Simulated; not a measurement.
**Single-point calculation, with input and output: LaBi2ClO4**

The run: single-point calculation of LaBi2ClO4 (P4/mmm, 8 atoms in the cell). Method and program: DFT, PBE, plane waves, PAW, no spin polarisation.

The structure derives from a Materials Project entry. The geometry comes from this level: r2scan-rvv10 (a point of a series of volumes). Figures and captions count atoms from 1; the log counts them from 0 in places.

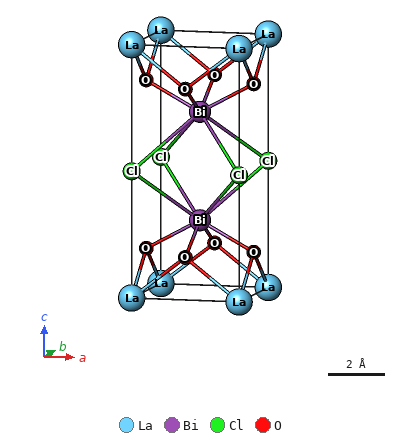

**Figure 1.** The structure (ball-and-stick view of the cell of the calculation, seen slightly off an axis).

## Key numbers

- outcome: converged
- space group (tolerance 0.01 Å): P4/mmm (123)
- electrons treated: 72
- free energy: −34391.4437 eV
- Fermi energy: 8.672 eV
- gap on the k-point mesh: 1.23 eV
- pressure: −1.08 GPa
- largest force (length of the vector): 0.874 eV/Å
- hardware: 2 threads of AMD EPYC (Zen 5), 32 GiB of memory available, shared host
- peak memory: 0.41 GiB

## Remarks

Warnings of the run: the cutoff is below the recommended one. Spin–orbit coupling is left out, which matters for Bi. The k-point mesh is coarse for a cell of this size, so the results may not be converged.

## The input
```yaml
crystal:
  lattice:
    - [3.9910962465, 0.0, 0.0]
    - [0.0, 3.9910962465, 0.0]
    - [0.0, 0.0, 9.1658861861]
  atoms:
    - { symbol: La, position: [0.0, 0.0, 0.0] }
    - { symbol: Bi, position: [0.5, 0.5, 0.2859058362] }
    - { symbol: Bi, position: [0.5, 0.5, 0.7140941638] }
    - { symbol: Cl, position: [0.0, 0.0, 0.5] }
    - { symbol: O, position: [0.0, 0.5, 0.1677881128] }
    - { symbol: O, position: [0.0, 0.5, 0.8322118872] }
    - { symbol: O, position: [0.5, 0.0, 0.1677881128] }
    - { symbol: O, position: [0.5, 0.0, 0.8322118872] }
kpoints:
  mp_grid: { grid: [2, 2, 2] }
hamiltonian:
  xc: pbe
scf:
  occupations: { method: fermi_dirac, width: 0.02 }
  n_extra_bands: 6
output:
  forces: true
  stress: true
  eigenvalues: true
basis:
  ecutwfc: 260
```

Launch command:
```bash
dft run input.yaml --threads 2 --pin off --max-ram 3686MiB --backend cpu --events-out ev --progress --plain --runs-dir out
```

## Log
```
Warning: basis.ecutwfc = 260 eV is below the records' recommended 420 eV, and the density's cutoff is lower with it unless basis.ecutrho_ratio is high enough to keep the records' density cutoff: compare with a run at a higher cutoff
scf.n_extra_bands = 6 over 36 filled bands (N_el = 72.0): the run solves 42 bands
Engine: dft, x86_64-unknown-linux-gnu
Pseudopotentials: kind: paw
Pseudopotential: La, paw, valence charge 11, recommended cutoff 420 eV (normal), La.paw
Pseudopotential: Bi, paw, valence charge 15, recommended cutoff 420 eV (normal), Bi.paw
Pseudopotential: Cl, paw, valence charge 7, recommended cutoff 420 eV (normal), Cl.paw
Pseudopotential: O, paw, valence charge 6, recommended cutoff 420 eV (normal), O.paw
Functional definition: PBE
  parameter kappa = 0.804
  parameter beta = 0.06672455060314922
  exchange = pbe_x(kappa = kappa, mu = beta*pi^2/3)
  correlation = pbe_c(beta = beta)
Crystal: 8 atoms, lattice volume = 146.002 Å³
Basis set: ecut = 260 eV, 1385 PW (Γ), exchange–correlation on 48×48×100 points (8 copies of the dense FFT grid, shifted against one another)
Bands: 42, of which v1, the nominal top of the filled ones, is band 36 counted from 1 (35 counted from 0)
Symmetry: 16 space group operations
Space group: P4/mmm (ITA 123), of the structure as read, at distance tolerance 5.3e-5 Å
k-points: 6 of 8
Non-local potential: La, projectors of the file, l = 0: 3, l = 1: 2, l = 2: 2, l = 3: 3
Non-local potential: Bi, projectors of the file, l = 0: 2, l = 1: 2, l = 2: 2, l = 3: 2
Non-local potential: Cl, projectors of the file, l = 0: 2, l = 1: 2, l = 2: 2
Non-local potential: O, projectors of the file, l = 0: 2, l = 1: 2, l = 2: 1
PAW form: soft (Blöchl's): semilocal exchange-correlation on the pseudo side does not see the compensation charge
PAW one-centre angular grid: La, 590 points (default); XC on 64 Gauss nodes
PAW one-centre angular grid: Bi, 590 points (default); XC on 64 Gauss nodes
PAW one-centre angular grid: Cl, 110 points (default); XC on 64 Gauss nodes
PAW one-centre angular grid: O, 110 points (default); XC on 64 Gauss nodes
Initial density: superposition of atomic densities (neutral atoms: chi_scale 0, normalization atom), corrected by the library's trained network
Initial wavefunctions: pseudopotential atomic-orbital guess
Functional: x = pbe(κ = 0.804, μ = 0.2195149727645171), c = pbe(β = 0.06672455060314922)
SCF iter   1: F=—  HF=-34391.535221 eV  |F-HF|=—  |Δ(HF+E_count)|=         —  Δρ=3.30e-2  dr2=5.38e-1  ethr=1.77e-3  ⟨swp⟩=6.0  Hψ=1029  notcnv=0
preconditioner: auto → Resta (q_TF=auto, 2.425 Å⁻¹)  ε∞=3.7  [insulator: Δε(μ)=1.110 eV  Ē_g=15.520 eV  σ=0.020 eV  W_gap=1.00  n_scr=38 (ndim 8)  ℏωp=25.7 eV  f_vac=0.018  D(μ)=0.00/eV (n_scr^D=0)  ε∞_Penn≈3.7]
SCF iter   2: F=—  HF=-34391.446205 eV  |F-HF|=—  |Δ(HF+E_count)|=   8.90e-2  Δρ=1.25e-2  dr2=1.46e-1  ethr=7.48e-4  ⟨swp⟩=2.8  Hψ=485  notcnv=0  defer=8
SCF iter   3: F=—  HF=-34391.438251 eV  |F-HF|=—  |Δ(HF+E_count)|=   7.95e-3  Δρ=7.12e-3  dr2=1.53e-2  ethr=2.03e-4  ⟨swp⟩=2.2  Hψ=362  notcnv=0  defer=8
SCF iter   4: F=—  HF=-34391.443454 eV  |F-HF|=—  |Δ(HF+E_count)|=   5.20e-3  Δρ=1.18e-3  dr2=5.12e-4  ethr=2.13e-5  ⟨swp⟩=2.5  Hψ=402  notcnv=0  defer=8
SCF iter   5: F=—  HF=-34391.443756 eV  |F-HF|=—  |Δ(HF+E_count)|=   3.02e-4  Δρ=1.45e-4  dr2=2.15e-5  ethr=7.11e-7  ⟨swp⟩=2.0  Hψ=460  notcnv=0  defer=8
SCF iter   6: F=—  HF=-34391.443660 eV  |F-HF|=—  |Δ(HF+E_count)|=   9.62e-5  Δρ=3.37e-5  dr2=3.68e-6  ethr=2.99e-8  ⟨swp⟩=2.3  Hψ=468  notcnv=0  defer=8
SCF iter   7: F=—  HF=-34391.443663 eV  |F-HF|=—  |Δ(HF+E_count)|=   2.43e-6  Δρ=9.87e-6  dr2=1.82e-7  ethr=5.11e-9  ⟨swp⟩=2.3  Hψ=426  notcnv=0  defer=8
SCF iter   8: F=-34391.443663 eV  HF=-34391.443663 eV  |F-HF|=1.27e-8  |Δ(HF+E_count)|=   1.84e-7  Δρ=2.62e-6  dr2=1.09e-8  ethr=1.39e-10  ⟨swp⟩=11.0  Hψ=1118  notcnv=0
SCF 1 converged in 8 iterations: F = -34391.443663 eV  dr2 = 1.09e-8
  greatest PAW one-centre occupation: 0.998 electrons in one spin orbital (limit 2), on the Bi atom at site 1 (counted from 0), in its partial waves of l = 2
```

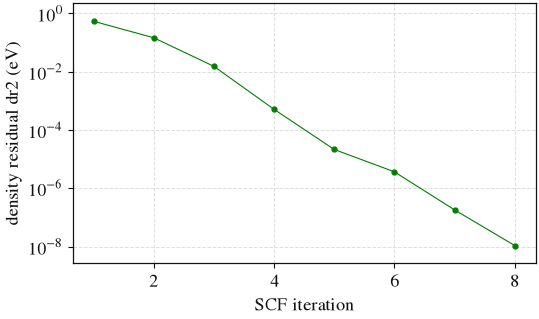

**Figure 2.** Convergence of the self-consistent field: density residual dr2 against the SCF iteration. The residual falls at every step.

```
SCF converged after 8 iterations
Free energy (F): -34391.443663 eV
Harris-Foulkes:  -34391.443663 eV  (|F-HF|=1.27e-8)
Internal energy: -34391.443663 eV  (E = F + TS)
E sigma→0 (E₀):  -34391.443663 eV
Fermi energy:    8.672385 eV
--- Per-component energies (eV) ---
  E_band       = -241.861236
  E_kinetic    = 1688.066078
  E_local      = -5328.114477  (includes V_loc(G=0)·N_el)
  E_nonlocal   = 1410.939410
  E_hartree    = 1851.468018
  E_xc         = -854.709568
  E_vxc        = -947.741476  (∫ρ·V_xc dr)
  E_paw        = -28025.089083  (= ΣΔE_a)
  E_vpaw       = -767.990819  (= ΣTr[D̂ρ^β])
  E_aug_tail   = 0.042505  (compensation charges beyond the density's cutoff)
  E_ewald      = -5134.046545
  E_smearing   = -0.000000  (= −TS)
  E_closure    = 0.000000  (closes the sum)
  Σ components = -34391.443663   (vs F -34391.443663, Δ=0.00e0)
--- Forces (eV/Å), atoms counted from 1 ---
  atom   1  La     0.00000000     0.00000000     0.00000000
  atom   2  Bi    -0.00000000    -0.00000000    -0.87367974
  atom   3  Bi     0.00000000     0.00000000     0.87367974
  atom   4  Cl    -0.00000000    -0.00000000     0.00000000
  atom   5  O     -0.00000000     0.00000000     0.30244257
  atom   6  O     -0.00000000    -0.00000000    -0.30244257
  atom   7  O     -0.00000000    -0.00000000     0.30244257
  atom   8  O     -0.00000000    -0.00000000    -0.30244257
  max |Σ_I F_I| component: 1.11e-16 eV/Å
--- Stress (GPa, compression-positive) ---
       -0.997001       0.000000       0.000000
        0.000000      -0.997001       0.000000
        0.000000       0.000000      -1.236336
  P = ⅓ Tr σ = -1.0768 GPa (-10.768 kbar)
--- Band table (eV; the first three rows and the last of 6) ---
  k-point 0: bands = ["-21.5437", "-13.9420", "-13.9264", "-13.8692", "-13.8551", "-13.8347", "-13.8347", "-13.8335", "-13.8335", "-13.7439", "-13.7421", "-9.8721", "-9.3238", "-7.6983", "-7.5385", "-5.3851", "-5.2376", "-5.2376", "-4.4009", "0.0032", "0.2409", "4.3417", "4.3417", "4.7245", "4.7245", "5.9618", "6.1818", "6.6023", "6.7962", "6.7962", "7.1867", "7.1867", "7.3089", "7.7425", "7.7625", "7.7625", "9.2781", "11.8418", "13.4882", "13.4882", "13.5177", "13.6949"]
  k-point 1: bands = ["-21.5449", "-13.9475", "-13.9409", "-13.8933", "-13.8736", "-13.8460", "-13.8460", "-13.8369", "-13.8369", "-13.7537", "-13.7408", "-9.8808", "-9.3125", "-7.7024", "-7.5405", "-5.4181", "-5.2406", "-5.2406", "-4.3686", "-0.0100", "0.2398", "4.2758", "4.2758", "4.7792", "4.7792", "5.9195", "6.2907", "6.5810", "6.7576", "6.7576", "7.1670", "7.1903", "7.1903", "7.5326", "7.7293", "7.7293", "9.5837", "11.3489", "13.4435", "13.4435", "13.5191", "13.8013"]
  k-point 2: bands = ["-21.4871", "-13.9230", "-13.9226", "-13.8906", "-13.8828", "-13.8343", "-13.8320", "-13.8245", "-13.8162", "-13.7475", "-13.7411", "-9.2706", "-8.6667", "-8.6260", "-8.2786", "-5.1967", "-5.1737", "-4.7204", "-4.6029", "-0.8504", "-0.5695", "4.7398", "4.7446", "4.9347", "4.9885", "5.1932", "5.8339", "6.1219", "6.6580", "6.8428", "6.8690", "7.0986", "7.3979", "7.5857", "7.8583", "7.9164", "11.4110", "12.4725", "13.2070", "13.3334", "13.3772", "13.4964"]
  k-point 5: bands = ["-21.4315", "-13.9275", "-13.9275", "-13.9204", "-13.9204", "-13.8423", "-13.8261", "-13.7746", "-13.7619", "-13.7562", "-13.7540", "-8.9684", "-8.9684", "-8.2850", "-8.2850", "-5.3578", "-5.0848", "-4.5731", "-4.5731", "-1.9400", "-1.8658", "4.9844", "4.9844", "5.1742", "5.4117", "5.7806", "5.9566", "5.9566", "6.6224", "6.6224", "6.6781", "6.7481", "7.4992", "7.5680", "7.8161", "7.9939", "12.3082", "12.3082", "12.7406", "12.9509", "13.1243", "13.1243"]
```

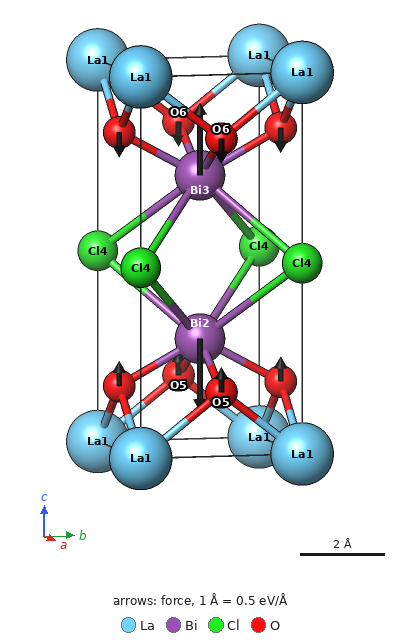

**Figure 3.** Forces on the atoms as black arrows (ball-and-stick view of the cell of the calculation, seen slightly off an axis; atoms are numbered from 1 in the order of the input). The largest act on Bi2, Bi3 (0.87 eV/Å); all 4 O atoms (0.30 eV/Å). 

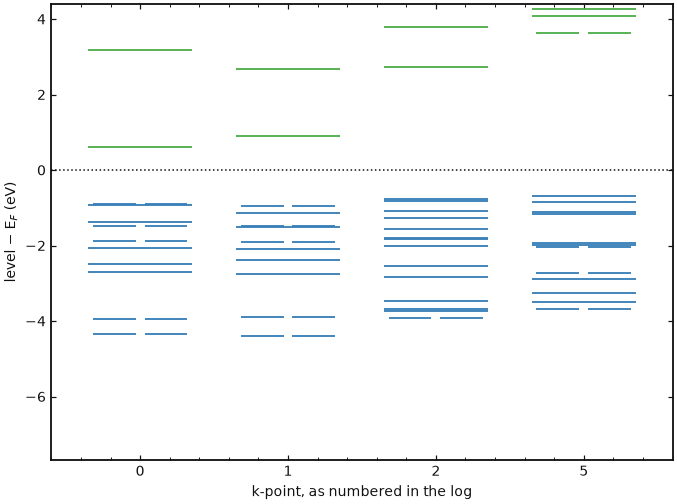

**Figure 4.** Kohn–Sham levels near the Fermi level (dotted) at the few k-points that the log prints; levels within 0.02 eV of each other stand side by side. Among these points the highest filled and lowest empty levels are 1.28 eV apart; the gap on the full mesh, 1.23 eV, has an edge at a point that isn't printed.

Cost: the PBE single point behind this (8 atoms in its input) took 0.43 s of wall time on 2 threads of AMD EPYC 9R45 (Zen 5). The machine was shared, and the program was a development build.
